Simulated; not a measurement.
# Single-point calculation of Hf$_{2}$S

Hf$_{2}$S (P2₁, 6 atoms in the cell), computed with DFT r2SCAN, scalar-relativistic, plane waves, PAW, no spin polarisation.

The structure derives from a Materials Project entry. It belongs to a series of runs on one base structure; here: mode 4 (79.7 1/cm) frozen in, largest displacement -0.200 A. Figures and captions count atoms from 1; the log counts them from 0 in places.

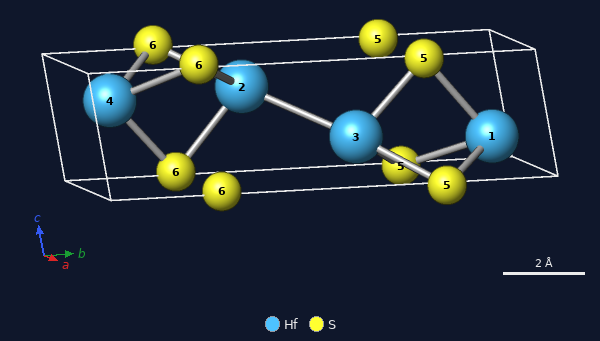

Fig. 1: The structure (ball-and-stick view of the cell of the calculation, set on other vectors, seen slightly off an axis; atoms are numbered from 1 in the order of the input). An atom can appear more than once, as a periodic image.

The input:
```yaml
crystal:
  lattice:
    - [3.3814293755, 0.0, 0.0]
    - [-1.6907146878, 2.9284037403, 0.0]
    - [0.0, 0.0, 11.7409506909]
  atoms:
    - { symbol: Hf, position: [0.6006972231, 0.2850403489, 0.8997311381] }
    - { symbol: Hf, position: [0.3993027769, 0.7149596511, 0.3997311381] }
    - { symbol: Hf, position: [0.6693213103, 0.3352766673, 0.6002688619] }
    - { symbol: Hf, position: [0.3306786897, 0.6647233327, 0.1002688619] }
    - { symbol: S, position: [-0.0305901014, -0.0223935084, 0.75] }
    - { symbol: S, position: [0.0305901014, 0.0223935084, 0.25] }
basis:
  ecutwfc: 500
kpoints:
  mp_grid: { grid: [18, 18, 4] }
hamiltonian:
  xc: r2scan
scf:
  occupations: { method: gaussian, width: 0.15 }
output:
  forces: true
  stress: true
  eigenvalues: true
  write_density: true
  write_potential: true
  elf: true
  volumetric_format: npy
```

Run as:
```bash
dft run input.yaml --threads 2 --pin off --max-ram 5120MiB --backend cpu --events-out ev --progress --plain --runs-dir out
```

Output:
```
Engine: dft, x86_64-unknown-linux-gnu
Pseudopotentials: kind: paw
Pseudopotential: Hf, paw, valence charge 26, recommended cutoff 500 eV (meta_gga), Hf.paw
Pseudopotential: S, paw, valence charge 6, recommended cutoff 500 eV (meta_gga), S.paw
Functional definition: r2SCAN
  parameter k0 = 0.174
  parameter k1 = 0.065
  parameter a1 = 4.9479
  exchange = r2scan_x(k0 = k0, k1 = k1, a1 = a1)
  correlation = r2scan_c
Crystal: 6 atoms, lattice volume = 116.261 Å³
Basis set: ecut = 500 eV, 2935 PW (Γ), exchange–correlation on 100×100×360 points (64 copies of the dense FFT grid, shifted against one another)
Bands: 70, of which v1, the nominal top of the filled ones, is band 58 counted from 1 (57 counted from 0)
Symmetry: 2 space group operations
Space group: P21 (ITA 4), of the structure as read, at distance tolerance 4.9e-5 Å
k-points: 492 of 1296 (time reversal used)
Non-local potential: Hf, projectors of the file, l = 0: 3, l = 1: 2, l = 2: 2, l = 3: 3
Non-local potential: S, projectors of the file, l = 0: 2, l = 1: 2, l = 2: 2
PAW form: soft (Blöchl's): semilocal exchange-correlation on the pseudo side does not see the compensation charge
PAW frozen core: Hf, regenerated for the run's functional (the file was generated under x = pbe(κ = 0.804, μ = 0.2195149727645171), c = pbe(β = 0.06672455060314922))
PAW frozen core: S, regenerated for the run's functional (the file was generated under x = pbe(κ = 0.804, μ = 0.2195149727645171), c = pbe(β = 0.06672455060314922))
PAW one-centre angular grid: Hf, 974 points (default); XC on 160 Gauss nodes
PAW one-centre angular grid: S, 302 points (default); XC on 160 Gauss nodes
Initial density: superposition of atomic densities (neutral atoms: chi_scale 0, normalization atom), corrected by the library's trained network
Initial wavefunctions: pseudopotential atomic-orbital guess
Functional: x = r2scan, c = r2scan; τ floored in thin density (d = 2e-4 eV/Å³)
SCF iter   1: F=—  HF=-64750.657139 eV  |F-HF|=—  |Δ(HF+E_count)|=         —  Δρ=9.06e-3  dr2=1.08e-1  dr2_τ=1.14e-1  ethr=1.77e-3  ⟨swp⟩=5.0  Hψ=111454  notcnv=0
preconditioner: auto → Kerker (q_TF=auto, 2.727 Å⁻¹)  [metal: Δε(μ)=0.005 eV  Ē_g=17.983 eV  σ=0.150 eV  W_gap=0.02  n_scr=52 (ndim 8)  ℏωp=35.8 eV  f_vac=0.000  D(μ)=2.25/eV (n_scr^D=6)]
SCF iter   2: F=—  HF=-64750.744857 eV  |F-HF|=—  |Δ(HF+E_count)|=   8.77e-2  Δρ=5.32e-3  dr2=4.72e-2  dr2_τ=4.21e-3  ethr=9.34e-5  ⟨swp⟩=2.0  Hψ=71762  notcnv=0  defer=1660
SCF iter   3: F=—  HF=-64750.743819 eV  |F-HF|=—  |Δ(HF+E_count)|=   1.04e-3  Δρ=4.03e-3  dr2=3.20e-2  dr2_τ=6.95e-4  ethr=4.07e-5  ⟨swp⟩=2.0  Hψ=46029  notcnv=0  defer=1660
SCF iter   4: F=—  HF=-64750.745061 eV  |F-HF|=—  |Δ(HF+E_count)|=   1.24e-3  Δρ=9.31e-4  dr2=4.37e-3  dr2_τ=9.66e-5  ethr=2.76e-5  ⟨swp⟩=2.0  Hψ=52955  notcnv=0  defer=1660
SCF iter   5: F=—  HF=-64750.744719 eV  |F-HF|=—  |Δ(HF+E_count)|=   3.43e-4  Δρ=3.62e-4  dr2=6.88e-4  dr2_τ=6.85e-6  ethr=3.76e-6  ⟨swp⟩=2.0  Hψ=37982  notcnv=0  defer=1660
SCF iter   6: F=—  HF=-64750.744656 eV  |F-HF|=—  |Δ(HF+E_count)|=   6.31e-5  Δρ=1.15e-4  dr2=2.72e-5  dr2_τ=1.24e-6  ethr=5.93e-7  ⟨swp⟩=2.0  Hψ=52843  notcnv=0  defer=1660
SCF iter   7: F=—  HF=-64750.744660 eV  |F-HF|=—  |Δ(HF+E_count)|=   4.38e-6  Δρ=7.79e-5  dr2=9.03e-6  dr2_τ=9.95e-7  ethr=2.35e-8  ⟨swp⟩=2.0  Hψ=61165  notcnv=0  defer=1680
SCF iter   8: F=—  HF=-64750.744655 eV  |F-HF|=—  |Δ(HF+E_count)|=   5.39e-6  Δρ=2.99e-5  dr2=1.26e-6  dr2_τ=2.50e-8  ethr=7.79e-9  ⟨swp⟩=2.0  Hψ=60041  notcnv=0  defer=1684
SCF iter   9: F=-64750.744655 eV  HF=-64750.744655 eV  |F-HF|=6.17e-9  |Δ(HF+E_count)|=   4.44e-7  Δρ=7.78e-6  dr2=9.45e-8  dr2_τ=2.57e-9  ethr=8.62e-11  ⟨swp⟩=11.0  Hψ=264866  notcnv=0
SCF 1 converged in 9 iterations: F = -64750.744655 eV  dr2 = 9.45e-8
  greatest PAW one-centre occupation: 0.998 electrons in one spin orbital (limit 2), on the Hf atom at site 3 (counted from 0), in its partial waves of l = 3
```

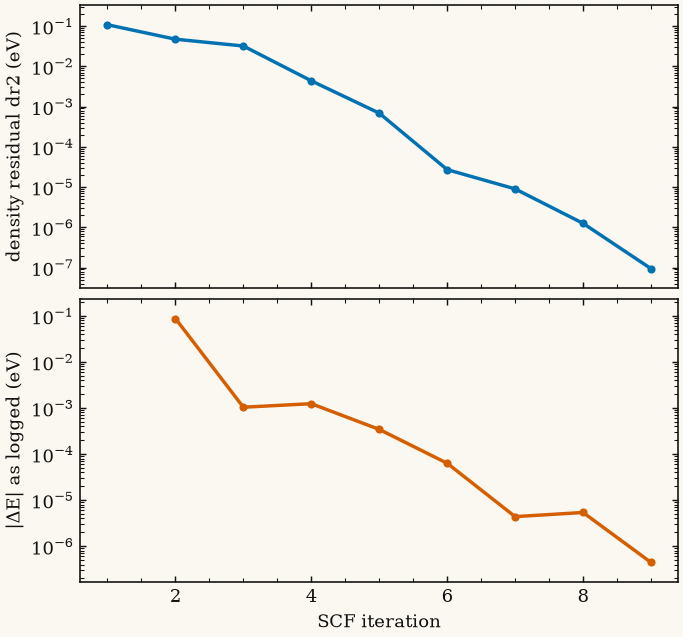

Fig. 2: Convergence of the self-consistent field: density residual dr2 and size of the energy change against the SCF iteration. The residual falls at every step.

```
SCF converged after 9 iterations
Free energy (F): -64750.744655 eV
Harris-Foulkes:  -64750.744655 eV  (|F-HF|=6.17e-9)
Internal energy: -64750.719722 eV  (E = F + TS)
E sigma→0 (E₀):  -64750.732189 eV
Entropy (-TS):   -0.024933 eV (-4.156 meV/atom)
Fermi energy:    18.443491 eV
--- Per-component energies (eV) ---
  E_band       = -5.936000
  E_kinetic    = 1912.877908
  E_local      = -22339.245399  (includes V_loc(G=0)·N_el)
  E_nonlocal   = -4939.622486
  E_hartree    = 10489.972646
  E_xc         = -1319.392649
  E_vxc        = -1364.648206  (∫ρ·V_xc dr)
  E_paw        = -29025.553100  (= ΣΔE_a)
  E_vpaw       = 5678.781676  (= ΣTr[D̂ρ^β])
  E_aug_tail   = -0.000002  (compensation charges beyond the density's cutoff)
  E_vtau       = 65.968707  (kinetic-family band-sum trace: ∫τ·v_τ [+ j·A + Jᵃ·Aᵃ] dr)
  E_ewald      = -19530.823193
  E_core_change = 1.066554  (= ΣΔE_core)
  E_smearing   = -0.024933  (= −TS)
  E_closure    = -0.000000  (closes the sum)
  Σ components = -64750.744655   (vs F -64750.744655, Δ=0.00e0)
--- Forces (eV/Å), atoms counted from 1 ---
  atom   1  Hf     0.54808479     0.58134781    -0.00604671
  atom   2  Hf    -0.54808479    -0.58134781    -0.00604671
  atom   3  Hf    -0.07650448    -0.02698278     0.02954143
  atom   4  Hf     0.07650448     0.02698278     0.02954143
  atom   5  S     -0.00873657     0.04837712    -0.02343997
  atom   6  S      0.00873657    -0.04837712    -0.02343997
  max |Σ_I F_I| component: 1.10e-4 eV/Å
--- Stress (GPa, compression-positive) ---
       -1.015400      -1.010598       0.000000
       -1.010598       1.059500      -0.000000
        0.000000      -0.000000       1.247308
  P = ⅓ Tr σ = 0.4305 GPa (4.305 kbar)
--- Band table (eV; the first three rows and the last of 492) ---
  k-point 0: bands = ["-45.7358", "-45.7328", "-45.6842", "-45.6811", "-14.1324", "-14.0179", "-13.6537", "-13.6063", "-13.5972", "-13.5680", "-13.5586", "-13.5333", "-13.5108", "-13.4964", "-13.4638", "-13.4540", "2.1097", "2.2289", "5.8254", "5.8296", "5.8346", "5.8350", "5.8416", "5.8453", "5.8459", "5.8478", "5.8492", "5.8515", "5.8559", "5.8584", "5.8677", "5.8737", "5.8737", "5.8773", "5.8795", "5.8807", "5.8819", "5.8840", "5.8851", "5.8891", "5.8898", "5.8951", "5.9178", "5.9179", "5.9228", "5.9228", "10.0876", "11.0581", "13.4957", "14.6002", "14.6056", "14.7638", "14.7721", "15.2273", "16.4973", "18.0728", "18.4183", "18.7697", "18.9270", "18.9313", "19.0834", "19.2047", "19.3725", "20.2266", "20.6135", "21.0757", "21.1572", "21.3368", "21.5019", "21.9397"]
  k-point 1: bands = ["-45.7354", "-45.7333", "-45.6837", "-45.6816", "-14.1187", "-14.0391", "-13.6314", "-13.6051", "-13.5985", "-13.5674", "-13.5599", "-13.5458", "-13.5091", "-13.4996", "-13.4624", "-13.4555", "2.1267", "2.2110", "5.8264", "5.8309", "5.8330", "5.8360", "5.8392", "5.8442", "5.8463", "5.8472", "5.8486", "5.8507", "5.8567", "5.8596", "5.8673", "5.8728", "5.8752", "5.8789", "5.8796", "5.8805", "5.8834", "5.8853", "5.8857", "5.8884", "5.8888", "5.8935", "5.9178", "5.9179", "5.9228", "5.9228", "10.1974", "10.8648", "13.7682", "14.6235", "14.6301", "14.7355", "14.7422", "14.9598", "16.6735", "17.5770", "18.7744", "18.8384", "18.8677", "18.9095", "19.1214", "19.3929", "19.6478", "20.3729", "20.4425", "20.6444", "20.9695", "21.0905", "21.2932", "21.8468"]
  k-point 2: bands = ["-45.7344", "-45.7344", "-45.6826", "-45.6826", "-14.0824", "-14.0824", "-13.6023", "-13.6023", "-13.5854", "-13.5854", "-13.5623", "-13.5623", "-13.5049", "-13.5049", "-13.4589", "-13.4589", "2.1685", "2.1685", "5.8292", "5.8292", "5.8346", "5.8346", "5.8397", "5.8397", "5.8472", "5.8472", "5.8489", "5.8489", "5.8586", "5.8586", "5.8697", "5.8697", "5.8774", "5.8774", "5.8820", "5.8820", "5.8846", "5.8846", "5.8876", "5.8876", "5.8895", "5.8895", "5.9178", "5.9178", "5.9228", "5.9228", "10.4944", "10.4944", "14.3546", "14.3546", "14.6809", "14.6809", "14.6944", "14.6944", "17.0618", "17.0618", "18.8060", "18.8060", "18.8453", "18.8453", "19.7112", "19.7112", "20.0165", "20.0165", "20.2142", "20.2142", "20.8811", "20.8811", "21.4216", "21.4216"]
  k-point 491: bands = ["-45.6979", "-45.6979", "-45.6823", "-45.6823", "-14.0240", "-14.0240", "-14.0101", "-14.0101", "-13.7109", "-13.7109", "-13.6595", "-13.6595", "-13.6103", "-13.6103", "-13.5310", "-13.5310", "3.2552", "3.2552", "5.8323", "5.8323", "5.8412", "5.8412", "5.8523", "5.8523", "5.8573", "5.8573", "5.8620", "5.8620", "5.8709", "5.8709", "5.8743", "5.8743", "5.8801", "5.8801", "5.8850", "5.8850", "5.8875", "5.8875", "5.8929", "5.8929", "5.8968", "5.8968", "5.9025", "5.9025", "5.9172", "5.9172", "10.6426", "10.6426", "12.1653", "12.1653", "13.8211", "13.8211", "15.9421", "15.9421", "16.5065", "16.5065", "17.1546", "17.1546", "18.6793", "18.6793", "19.9362", "19.9362", "22.3230", "22.3230", "22.7985", "22.7985", "23.1033", "23.1033", "23.5184", "23.5184"]
```

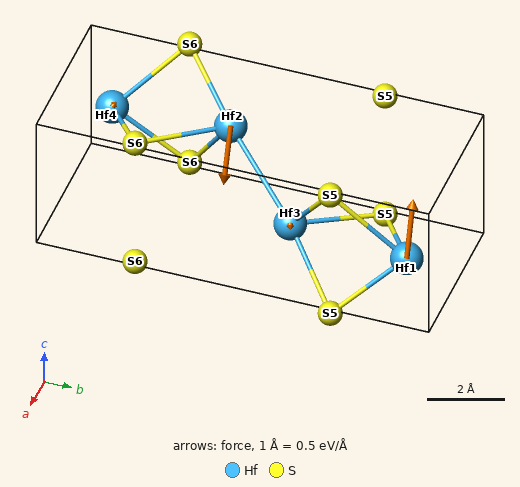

Fig. 3: Forces on the atoms as orange arrows (ball-and-stick view of the cell of the calculation, set on other vectors, seen at an oblique angle; atoms are numbered from 1 in the order of the input); the smallest are left out. The largest act on Hf1, Hf2 (0.80 eV/Å). The geometry is not a stationary point of this energy.

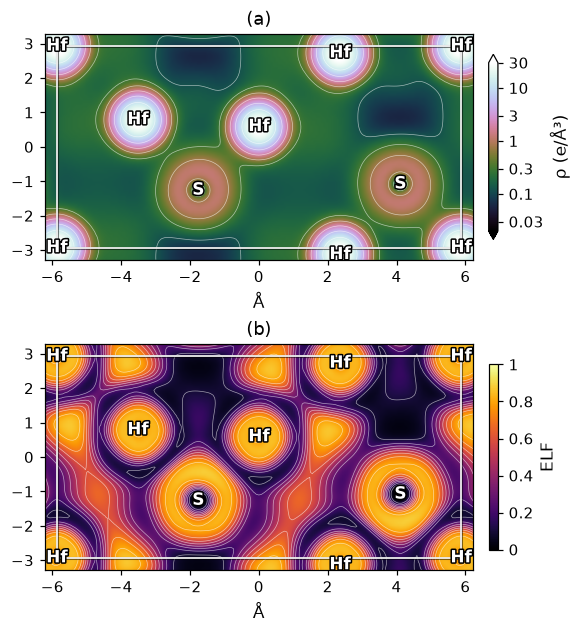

Fig. 4: (a) valence pseudo-density; (b) ELF on the (101) plane of the conventional cell. Atoms in the plane: Hf and S. Hf–S (2.55 Å): ρ is about 0.41 e/Å³ halfway; the ELF is about 0.30 at the midpoint; a polar contact without a shared pair, in a metal. Hf–S (2.70 Å): the density is about 0.3 e/Å³ at the midpoint; the ELF is about 0.25 at the midpoint (a polar contact without a shared pair, in a metal). Hf–Hf (3.18 Å): the density is about 0.19 e/Å³ at the midpoint; the ELF is about 0.30 at the midpoint; no localised pair between them. Away from the nuclei the density in this plane falls to 0.06 e/Å³ at its lowest.  The strong features right at Hf lie inside the PAW spheres (semicore, d or f shells) and say nothing about bonding. Core electrons are frozen (PAW), so the fields are smoothed inside the atomic spheres.

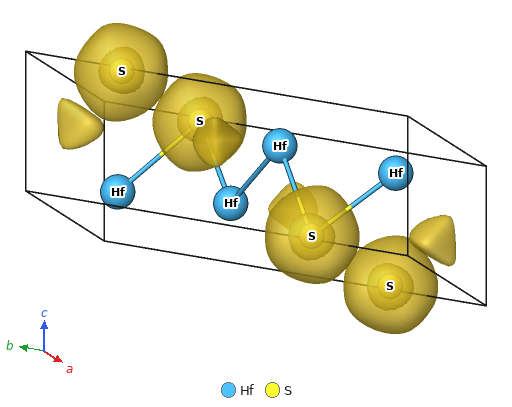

Fig. 5: Isosurface of the ELF at 0.7 (yellow), seen at an oblique angle. Core shells and regions of very low density are left out. Sticks mark near contacts. The outline is the cell set on symmetry axes. Along the contacts the grid gives the following. Hf–S (2.55 Å): the ELF is about 0.30 at the midpoint; a polar contact without a shared pair, in a metal. Hf–Hf (2.98 Å): the ELF is about 0.20 at the midpoint; no localised pair between them.

Key numbers:

```tsv
quantity	value
outcome	converged
space group (tolerance 0.01 Å)	P2₁ (4)
electrons treated	116
free energy	−64750.7447 eV
Fermi energy	18.443 eV
gap on the k-point mesh	none (metallic)
pressure	0.43 GPa
largest force (length of the vector)	0.799 eV/Å
hardware	2 threads of Oxide Virtual Turin-like (Zen 5), 32 GiB of memory available, shared host
wall time	6.5 min (CPU time 13 min)
peak memory	3.2 GiB
```

Spin–orbit coupling is left out, which matters for Hf.
